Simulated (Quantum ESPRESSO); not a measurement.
# Bands by layer and vacuum level of bilayer TlF, part 10 of 10

Aim: the bands that angle-resolved photoemission would see on bilayer TlF, and the vacuum level.

Quantum ESPRESSO 7.5; DFT, PBE, plane waves, ultrasoft GBRV pseudopotentials, scalar-relativistic (the session's first sound run).

So far. Step 2 (The crystal that the slab is cut from): At this level the gap is 2.05 eV on the k-mesh of the self-consistent run, which can miss the band edges. Step 3 (Relaxation): Moves this large partly reflect the lattice, which isn't this functional's own: the parent crystal stands at 1.2 GPa.

## 14. Before relaxation: bands

The bands are solved at chosen points on the fixed potential, and their plane-wave coefficients give each state's share by layer.

Input file bands.in:

```
&control
  calculation = 'bands'
  prefix = 'pes'
  outdir = './tmp'
  pseudo_dir = './pp'
  verbosity = 'high'
/
&system
  ibrav = 0
  nat = 4
  ntyp = 2
  ecutwfc = 40.0
  ecutrho = 200.0
  occupations = 'smearing'
  nbnd = 28
  smearing = 'fd'
  degauss = 0.00147
/
&electrons
  conv_thr = 2.4e-08
  mixing_beta = 0.3
  electron_maxstep = 120
  mixing_mode = 'local-TF'
  diago_full_acc = .true.
/
ATOMIC_SPECIES
Tl 204.3800 tl_pbe_v1.2.uspp.F.UPF
F 18.9984 f_pbe_v1.4.uspp.F.UPF
CELL_PARAMETERS angstrom
 3.804000000 0.000000000 0.000000000
 0.000000000 3.804000000 0.000000000
 0.000000000 0.000000000 18.060000000
ATOMIC_POSITIONS crystal
Tl 0.000000000 0.000000000 0.584717608
F 0.500000000 0.500000000 0.584717608
Tl 0.500000000 0.500000000 0.415282392
F 0.000000000 0.000000000 0.415282392
K_POINTS crystal
48
 0.50000000 0.50000000 0.00000000 1
 0.47500000 0.47500000 0.00000000 1
 0.45000000 0.45000000 0.00000000 1
 0.42500000 0.42500000 0.00000000 1
 0.40000000 0.40000000 0.00000000 1
 0.37500000 0.37500000 0.00000000 1
 ! [... 40 more points ...]
 0.50000000 0.42857143 0.00000000 1
 0.50000000 0.46428571 0.00000000 1
```

Run with:

```
> OMP_NUM_THREADS=1 mpirun -n 4 pw.x -nk 4 -in bands.in > bands.out
```

Log:

```text
[banner, memory and clock lines left out]
Program PWSCF v.7.5 starts

          URL

     Atomic positions and unit cell read from directory:
     ./tmp/pes.save/

     Message from routine setup:
     using ibrav=0 with symmetry is DISCOURAGED, use correct ibrav instead

     G-vector sticks info

     bravais-lattice index     =            0
     lattice parameter (alat)  =       7.1885  a.u.
     unit-cell volume          =    1763.5808 (a.u.)^3
     number of atoms/cell      =            4
     number of atomic types    =            2
     number of electrons       =        40.00
     number of Kohn-Sham states=           28
     kinetic-energy cutoff     =      40.0000  Ry
     charge density cutoff     =     200.0000  Ry
     Exchange-correlation=  SLA  PW   PBX  PBC
                           (   1   4   3   4   0   0   0)

     celldm(1)=   7.188518  celldm(2)=   0.000000  celldm(3)=   0.000000
     celldm(4)=   0.000000  celldm(5)=   0.000000  celldm(6)=   0.000000

     crystal axes: (cart. coord. in units of alat)
               a(1) = (   1.000000   0.000000   0.000000 )
               a(2) = (   0.000000   1.000000   0.000000 )
               a(3) = (   0.000000   0.000000   4.747634 )

     reciprocal axes: (cart. coord. in units 2 pi/alat)
               b(1) = (  1.000000  0.000000  0.000000 )
               b(2) = (  0.000000  1.000000  0.000000 )
               b(3) = (  0.000000  0.000000  0.210631 )

     PseudoPot. # 1 for Tl read from file:
     ./pp/tl_pbe_v1.2.uspp.F.UPF
     Pseudo is Ultrasoft + core correction, Zval = 13.0
     Generated by new atomic code, or converted to UPF format
     Using radial grid of  899 points,  6 beta functions with:
                l(1) =   0
                l(2) =   0
                l(3) =   1
                l(4) =   1
                l(5) =   2
                l(6) =   2
     Q(r) pseudized with  6 coefficients,  rinner =    1.100   1.100   1.100
                                                       1.100   1.100

     PseudoPot. # 2 for F  read from file:
     ./pp/f_pbe_v1.4.uspp.F.UPF
     Pseudo is Ultrasoft, Zval =  7.0
     Generated by new atomic code, or converted to UPF format
     Using radial grid of  799 points,  4 beta functions with:
                l(1) =   0
                l(2) =   0
                l(3) =   1
                l(4) =   1
     Q(r) pseudized with  8 coefficients,  rinner =    0.950   0.950   0.950

     atomic species   valence    mass     pseudopotential
     Tl               13.00   204.38000     Tl( 1.00)
     F                 7.00    18.99840     F ( 1.00)

     16 Sym. Ops., with inversion, found ( 8 have fractional translation)

                                    s                        frac. trans.

      isym =  1     identity

 cryst.   s( 1) = (     1          0          0      )
                  (     0          1          0      )
                  (     0          0          1      )

 cart.    s( 1) = (  1.0000000  0.0000000  0.0000000 )
                  (  0.0000000  1.0000000  0.0000000 )
                  (  0.0000000  0.0000000  1.0000000 )

      isym =  2     180 deg rotation - cart. axis [0,0,1]

 cryst.   s( 2) = (    -1          0          0      )
                  (     0         -1          0      )
                  (     0          0          1      )

 cart.    s( 2) = ( -1.0000000  0.0000000  0.0000000 )
                  (  0.0000000 -1.0000000  0.0000000 )
                  (  0.0000000  0.0000000  1.0000000 )

      isym =  3     180 deg rotation - cart. axis [0,1,0]

 cryst.   s( 3) = (    -1          0          0      )    f =(  0.5000000 )
                  (     0          1          0      )       ( -0.5000000 )
                  (     0          0         -1      )       (  0.0000000 )

 cart.    s( 3) = ( -1.0000000  0.0000000  0.0000000 )    f =(  0.5000000 )
                  (  0.0000000  1.0000000  0.0000000 )       ( -0.5000000 )
                  (  0.0000000  0.0000000 -1.0000000 )       (  0.0000000 )

      isym =  4     180 deg rotation - cart. axis [1,0,0]

 cryst.   s( 4) = (     1          0          0      )    f =( -0.5000000 )
                  (     0         -1          0      )       (  0.5000000 )
                  (     0          0         -1      )       (  0.0000000 )

 cart.    s( 4) = (  1.0000000  0.0000000  0.0000000 )    f =( -0.5000000 )
                  (  0.0000000 -1.0000000  0.0000000 )       (  0.5000000 )
                  (  0.0000000  0.0000000 -1.0000000 )       (  0.0000000 )

      isym =  5     180 deg rotation - cart. axis [1,1,0]

 cryst.   s( 5) = (     0          1          0      )    f =( -0.5000000 )
                  (     1          0          0      )       ( -0.5000000 )
                  (     0          0         -1      )       (  0.0000000 )

 cart.    s( 5) = (  0.0000000  1.0000000  0.0000000 )    f =( -0.5000000 )
                  (  1.0000000  0.0000000  0.0000000 )       ( -0.5000000 )
                  (  0.0000000  0.0000000 -1.0000000 )       (  0.0000000 )

      isym =  6     180 deg rotation - cart. axis [1,-1,0]

 cryst.   s( 6) = (     0         -1          0      )    f =(  0.5000000 )
                  (    -1          0          0      )       (  0.5000000 )
                  (     0          0         -1      )       (  0.0000000 )

 cart.    s( 6) = (  0.0000000 -1.0000000  0.0000000 )    f =(  0.5000000 )
                  ( -1.0000000  0.0000000  0.0000000 )       (  0.5000000 )
                  (  0.0000000  0.0000000 -1.0000000 )       (  0.0000000 )

      isym =  7      90 deg rotation - cart. axis [0,0,-1]

 cryst.   s( 7) = (     0         -1          0      )
                  (     1          0          0      )
                  (     0          0          1      )

 cart.    s( 7) = (  0.0000000  1.0000000  0.0000000 )
                  ( -1.0000000  0.0000000  0.0000000 )
                  (  0.0000000  0.0000000  1.0000000 )

      isym =  8      90 deg rotation - cart. axis [0,0,1]

 cryst.   s( 8) = (     0          1          0      )
                  (    -1          0          0      )
                  (     0          0          1      )

 cart.    s( 8) = (  0.0000000 -1.0000000  0.0000000 )
                  (  1.0000000  0.0000000  0.0000000 )
                  (  0.0000000  0.0000000  1.0000000 )

      isym =  9     inversion

 cryst.   s( 9) = (    -1          0          0      )    f =(  0.5000000 )
[...]
cart.    s( 9) = ( -1.0000000  0.0000000  0.0000000 )    f =(  0.5000000 )
[...]
isym = 10     inv. 180 deg rotation - cart. axis [0,0,1]

 cryst.   s(10) = (     1          0          0      )    f =( -0.5000000 )
[...]
k(   10) = (   0.2750000   0.2750000   0.0000000), wk =   0.0416667
        k(   11) = (   0.2500000   0.2500000   0.0000000), wk =   0.0416667
        k(   12) = (   0.2250000   0.2250000   0.0000000), wk =   0.0416667
        k(   13) = (   0.2000000   0.2000000   0.0000000), wk =   0.0416667
        k(   14) = (   0.1750000   0.1750000   0.0000000), wk =   0.0416667
        k(   15) = (   0.1500000   0.1500000   0.0000000), wk =   0.0416667
        k(   16) = (   0.1250000   0.1250000   0.0000000), wk =   0.0416667
[...]
cryst. coord.
[...]
k(   41) = (   0.5000000   0.2142857   0.0000000), wk =   0.0416667
        k(   42) = (   0.5000000   0.2500000   0.0000000), wk =   0.0416667
        k(   43) = (   0.5000000   0.2857143   0.0000000), wk =   0.0416667
        k(   44) = (   0.5000000   0.3214286   0.0000000), wk =   0.0416667
        k(   45) = (   0.5000000   0.3571429   0.0000000), wk =   0.0416667
        k(   46) = (   0.5000000   0.3928571   0.0000000), wk =   0.0416667
        k(   47) = (   0.5000000   0.4285714   0.0000000), wk =   0.0416667
        k(   48) = (   0.5000000   0.4642857   0.0000000), wk =   0.0416667

     Dense  grid:    84269 G-vectors     FFT dimensions: (  36,  36, 160)

     Smooth grid:    60353 G-vectors     FFT dimensions: (  30,  30, 144)

     Dynamical RAM for                 wfc:       3.22 MB

     Dynamical RAM for     wfc (w. buffer):       3.22 MB

     Dynamical RAM for           str. fact:       2.57 MB

     Dynamical RAM for           local pot:       0.00 MB

     Dynamical RAM for          nlocal pot:       5.98 MB

     Dynamical RAM for                qrad:       2.27 MB

     Dynamical RAM for          rho,v,vnew:       8.60 MB

     Dynamical RAM for           G-vectors:       5.28 MB

     Dynamical RAM for          h,s,v(r/c):       0.14 MB

     Dynamical RAM for          <psi|beta>:       0.02 MB

     Dynamical RAM for                 psi:       6.44 MB

     Dynamical RAM for                hpsi:       6.44 MB

     Dynamical RAM for                spsi:       6.44 MB

     Dynamical RAM for      wfcinit/wfcrot:       6.46 MB

     Dynamical RAM for           addusdens:      61.40 MB

     Check: negative core charge=   -0.000006

     The potential is recalculated from file :
     ./tmp/pes.save/charge-density

     negative rho (up, down):  1.016E-01 0.000E+00
     Starting wfcs are   26 randomized atomic wfcs +    2 random wfcs

     Band Structure Calculation
     Davidson diagonalization with overlap

     Computing kpt #:     1  of    12 on this pool

     Computing kpt #:     2  of    12 on this pool

     Computing kpt #:     3  of    12 on this pool

     Computing kpt #:     4  of    12 on this pool

     Computing kpt #:     5  of    12 on this pool

     Computing kpt #:     6  of    12 on this pool

     Computing kpt #:     7  of    12 on this pool

     Computing kpt #:     8  of    12 on this pool

     Computing kpt #:     9  of    12 on this pool

     Computing kpt #:    10  of    12 on this pool

     Computing kpt #:    11  of    12 on this pool

     Computing kpt #:    12  of    12 on this pool

     ethr =  6.00E-11,  avg # of iterations = 57.8

     End of band structure calculation

          k = 0.5000 0.5000 0.0000 (  7556 PWs)   bands (ev):

   -22.2951 -22.2951 -11.1053 -11.1053 -10.9930 -10.9930 -10.9848 -10.9848
   -10.8054 -10.8054 -10.7645 -10.7645  -4.8642  -4.8642  -4.6037  -4.6037
    -4.3005  -4.3005  -3.3326  -3.3326   3.2675   3.2675   3.9338   3.9338
     4.4236   4.4236   7.2442   7.2442

          k = 0.4750 0.4750 0.0000 (  7568 PWs)   bands (ev):

   -22.2952 -22.2950 -11.1049 -11.1049 -10.9951 -10.9928 -10.9860 -10.9837
   -10.8078 -10.8075 -10.7670 -10.7668  -4.9467  -4.8584  -4.7086  -4.5990
    -4.2267  -4.2020  -3.3119  -3.3076   3.2336   3.2753   3.8599   3.9254
     4.4320   4.4736   7.1544   7.2556

          k = 0.4500 0.4500 0.0000 (  7562 PWs)   bands (ev):

   -22.2954 -22.2949 -11.1033 -11.1032 -10.9998 -10.9920 -10.9895 -10.9824
   -10.8149 -10.8137 -10.7745 -10.7734  -5.1182  -4.8862  -4.8413  -4.5851
    -4.0882  -4.0492  -3.2450  -3.2287   3.1414   3.2989   3.6937   3.8958
     4.4572   4.5703   6.9383   7.2899

          k = 0.4250 0.4250 0.0000 (  7548 PWs)   bands (ev):

   -22.2959 -22.2947 -11.1007 -11.1004 -11.0057 -10.9951 -10.9906 -10.9822
   -10.8254 -10.8229 -10.7867 -10.7844  -5.3071  -5.0635  -4.8137  -4.5627
    -3.9693  -3.9238  -3.1245  -3.0919   3.0120   3.3388   3.4935   3.8395
     4.4996   4.6617   6.6417   7.1282

          k = 0.4000 0.4000 0.0000 (  7540 PWs)   bands (ev):

   -22.2968 -22.2945 -11.0971 -11.0965 -11.0122 -11.0031 -10.9887 -10.9840
   -10.8378 -10.8340 -10.8029 -10.7989  -5.4899  -5.2263  -4.7765  -4.5326
    -3.8947  -3.8372  -2.9587  -2.9083   2.8656   3.2859   3.3956   3.7606
     4.5600   4.7308   6.3012   6.7636

          k = 0.3750 0.3750 0.0000 (  7544 PWs)   bands (ev):

   -22.2980 -22.2945 -11.0926 -11.0916 -11.0192 -11.0127 -10.9879 -10.9865
[...]
4.6391   4.7732   5.9508   6.4233

          k = 0.3500 0.3500 0.0000 (  7550 PWs)   bands (ev):

[...]
4.7381   4.7886   5.6094   6.1153

          k = 0.3250 0.3250 0.0000 (  7536 PWs)   bands (ev):

[...]
4.7789   4.8580   5.2863   5.8467

          k = 0.3000 0.3000 0.0000 (  7528 PWs)   bands (ev):

[...]
4.7491   4.9882   4.9999   5.6235

          k = 0.2750 0.2750 0.0000 (  7534 PWs)   bands (ev):

[...]
4.7084   4.7237   5.1647   5.4501

          k = 0.2500 0.2500 0.0000 (  7522 PWs)   bands (ev):

[...]
4.5170   4.6691   5.3302   5.3534

          k = 0.2250 0.2250 0.0000 (  7520 PWs)   bands (ev):

[...]
4.4551   4.6378   5.2725   5.5663

          k = 0.2000 0.2000 0.0000 (  7520 PWs)   bands (ev):

[...]
4.5983   4.6077   5.2936   5.8034

          k = 0.1750 0.1750 0.0000 (  7520 PWs)   bands (ev):

[...]
4.7728   4.8562   5.4034   5.8882

          k = 0.1500 0.1500 0.0000 (  7522 PWs)   bands (ev):

[...]
4.8562   5.1376   5.5893   6.0698

          k = 0.1250 0.1250 0.0000 (  7530 PWs)   bands (ev):

[...]
4.8504   5.4401   5.8231   6.3762

[...]
k = 0.5000 0.2143 0.0000 (  7520 PWs)   bands (ev):

[...]
5.1590   5.1590   6.0688   6.0688

          k = 0.5000 0.2500 0.0000 (  7526 PWs)   bands (ev):

[...]
4.9290   4.9290   6.2213   6.2213

          k = 0.5000 0.2857 0.0000 (  7522 PWs)   bands (ev):

[...]
4.7529   4.7529   6.3922   6.3922

          k = 0.5000 0.3214 0.0000 (  7544 PWs)   bands (ev):

[...]
4.6427   4.6427   6.5751   6.5751

          k = 0.5000 0.3571 0.0000 (  7536 PWs)   bands (ev):

[...]
4.5866   4.5866   6.7611   6.7611

          k = 0.5000 0.3929 0.0000 (  7532 PWs)   bands (ev):

[...]
-10.8257 -10.8257 -10.7850 -10.7850  -5.2556  -5.2556  -4.6035  -4.6035
    -3.9520  -3.9520  -3.1071  -3.1071   3.0683   3.0683   3.7862   3.7862
     4.5512   4.5512   6.9379   6.9379

          k = 0.5000 0.4286 0.0000 (  7556 PWs)   bands (ev):

   -22.2951 -22.2951 -11.1033 -11.1033 -10.9971 -10.9971 -10.9847 -10.9847
   -10.8147 -10.8147 -10.7740 -10.7740  -5.0641  -5.0641  -4.6487  -4.6487
    -4.0695  -4.0695  -3.2357  -3.2357   3.1933   3.1933   3.8230   3.8230
     4.5074   4.5074   7.0907   7.0907

          k = 0.5000 0.4643 0.0000 (  7560 PWs)   bands (ev):

   -22.2951 -22.2951 -11.1048 -11.1048 -10.9940 -10.9940 -10.9847 -10.9847
   -10.8078 -10.8078 -10.7669 -10.7669  -4.9143  -4.9143  -4.6432  -4.6432
    -4.2130  -4.2130  -3.3094  -3.3094   3.2524   3.2524   3.8938   3.8938
     4.4530   4.4530   7.2015   7.2015

     XML data file, pseudopotentials, collected wavefunctions

                                        0.00s GPU  (     642 calls)
```

It took 21 s on 4 MPI ranks of Intel Xeon 6975P-C (Granite Rapids), shared host.

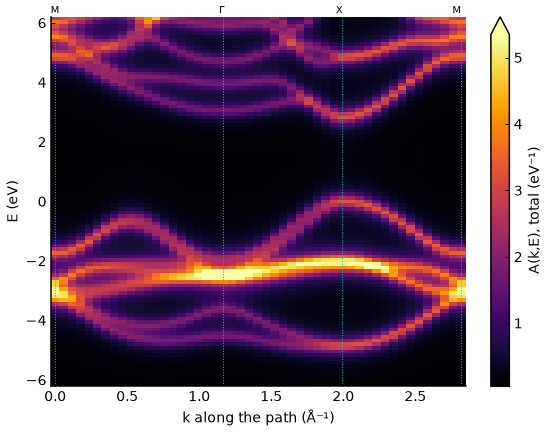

A(k,E), total over k along the path and E. Zero: valence-band maximum.

Peaks of A(k,E) at the labelled points: for each region the eleven nearest the zero at most, each over 6 % of that point's highest, and the highest may be left out; weight and spread sum the levels within three half widths or 0.3 eV, so near peaks share levels. Peaks of the spectral function, the first 40 of 53 rows:

| point | weight on | E (eV) | A (1/eV) | weight near the peak | rms spread of levels (eV) |
| --- | --- | --- | --- | --- | --- |
| M | total | -3.01 | 5.418 | 6 | 0.23 |
| M | total | -2.75 | 4.762 | 6 | 0.23 |
| M | total | -1.73 | 3.452 | 2 | 0 |
| M | total | 4.87 | 3.545 | 2 | 0 |
| M | total | 5.55 | 3.909 | 4 | 0.245 |
| M | total | 6.01 | 3.743 | 4 | 0.245 |
| M | top | -3.01 | 2.483 | 2.654 | 0.225 |
| M | top | -1.73 | 1.546 | 0.899 | 0 |
| M | top | 4.87 | 1.219 | 0.685 | 0 |
| M | top | 5.55 | 1.3 | 1.55 | 0.24 |
| M | top | 6.03 | 1.65 | 1.55 | 0.24 |
| M | middle | -3.21 | 0.263 | 0.458 | 0.241 |
| M | middle | -2.71 | 0.538 | 0.458 | 0.241 |
| M | middle | -1.73 | 0.187 | 0.101 | 0 |
| M | middle | 4.87 | 0.895 | 0.508 | 0 |
| M | middle | 5.53 | 1.091 | 0.713 | 0.155 |
| Γ | total | -4.51 | 1.754 | 1 | 0 |
| Γ | total | -3.61 | 1.939 | 1 | 0 |
| Γ | total | -2.49 | 7.675 | 6 | 0.229 |
| Γ | total | -1.93 | 2.489 | 3 | 0.252 |
| Γ | total | 3.05 | 1.716 | 1 | 0 |
| Γ | total | 3.97 | 1.809 | 1 | 0 |
| Γ | total | 4.71 | 1.798 | 1 | 0 |
| Γ | total | 5.93 | 2.02 | 2 | 0.191 |
| Γ | top | -4.51 | 0.633 | 0.352 | 0 |
| Γ | top | -3.61 | 0.858 | 0.443 | 0 |
| Γ | top | -2.49 | 3.609 | 2.79 | 0.222 |
| Γ | top | -1.95 | 1.109 | 2.79 | 0.222 |
| Γ | top | 3.05 | 0.611 | 0.359 | 0 |
| Γ | top | 3.97 | 0.656 | 0.385 | 0 |
| Γ | middle | -4.51 | 0.366 | 0.225 | 0 |
| Γ | middle | -3.61 | 0.14 | 0.071 | 0 |
| Γ | middle | -2.51 | 0.254 | 0.154 | 0.042 |
| Γ | middle | -1.91 | 0.14 | 0.1 | 0.244 |
| Γ | middle | 3.05 | 0.36 | 0.22 | 0 |
| Γ | middle | 3.95 | 0.183 | 0.102 | 0 |
| Γ | middle | 4.69 | 0.061 | 0.025 | 0 |
| Γ | middle | 5.93 | 0.135 | 0.135 | 0.191 |
| X | total | -4.85 | 3.226 | 2 | 0 |
| X | total | -2.05 | 5.245 | 4 | 0.095 |

Levels are drawn here with a half width of 0.2 eV, so heights of A(k,E) don't compare between steps with other widths.

## 15. Results

```yaml
ionisation_potential: 5.69 eV
electron_affinity_kohn_sham: 2.06 eV
tl_5d_centre_of_the_filled_part_above_minus_10_ev_from_the_plotted_curve_layer_1: -8.62 eV
```

In words: The valence top of bilayer TlF lies 5.69 eV below the vacuum and the lowest empty level 2.06 eV without spin–orbit coupling (5.73 and 2.26 eV with it). The gap on the path is nearly direct (the least direct gap, at X, is within 0.03 eV). The scalar-relativistic gap is 1.58 eV wider than in the crystal as given, the usual direction, since the bands that disperse along the stacking narrow in few sheets; relaxation of the sheet may add to it. At 1486.7 eV the valence spectrum has its highest listed peak within 13 eV at 8.7 eV (Tl 5d). The shell named is the one with most of the intensity, cross sections included, not always the one with most states there. With the starting positions, the gap moves from 3.63 to 2.84 eV. The in-plane lattice is the parent's, not this functional's own, and band edges are sensitive to such strain. Where the k-mesh misses a band edge that the path finds, ionisation potential and affinity are moved to the path's edges (step: unrelaxed potential). Semilocal functionals put filled localised shells such as Tl 5d too near the top of the filled states. The affinity uses the Kohn–Sham gap, which is too small, so the true affinity is lower and the true ionisation potential usually higher.

[Logs are printed without paths, hosts, clocks, repeated set-up lines and the standing remarks that a program may print on its own settings, such as how far it seeks lower states.]

[Hosts, paths, dates, database ids (printed as entryN), source tags and the programs' standing remarks are cut or masked in the printed files.]

[Maps of the electrostatic potential energy from the unnamed code leave out the sawtooth potential of an applied field or a dipole correction, so their vacuum need not be flat; work functions include it.]
